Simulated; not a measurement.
# Second-order quadrupolar lines: ⁵¹V in VCl₃O

VCl₃O (space group Pnma, No. 62). The field gradients at the nuclei come from a PBEsol calculation by the program. ⁵¹V has spin 7/2. Drawn is its central transition under fast spinning, to second order in the quadrupolar coupling, with 0.25 ppm of broadening; dotted lines mark the isotropic shift.

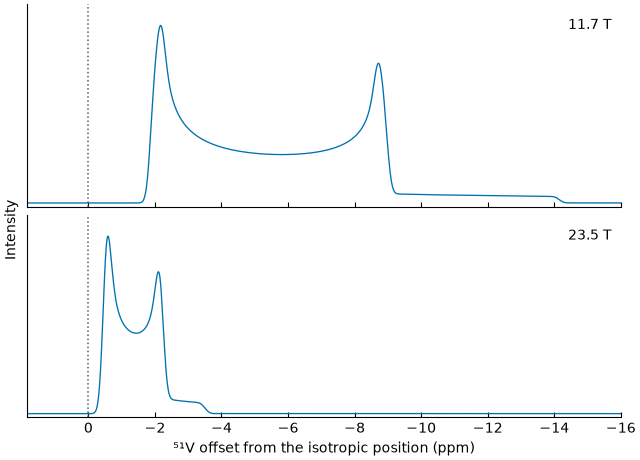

| site | neighbours | atoms in the computed cell | C_Q (MHz) | η |
| --- | --- | --- | --- | --- |
| V | one O at 1.57 Å | 4 | 6.18 | 0.04 |

The steps and horns of the line aren't separate sites; they belong to crystallites turned differently against the field. The second-order effect pulls the line to the right of its isotropic position, the centre of gravity of V by 5.7 ppm at 11.7 T and by 1.4 ppm at 23.5 T. In ppm it falls with the square of the field, so the line also narrows by the same factor, 4.0.

Run time: 3.8 s on 8 threads of Arm Neoverse V2, shared host (SCF and fields at the nuclei, PBEsol, VCl3O, 20 atoms, k-mesh 5×3×2, cutoff 420 eV).
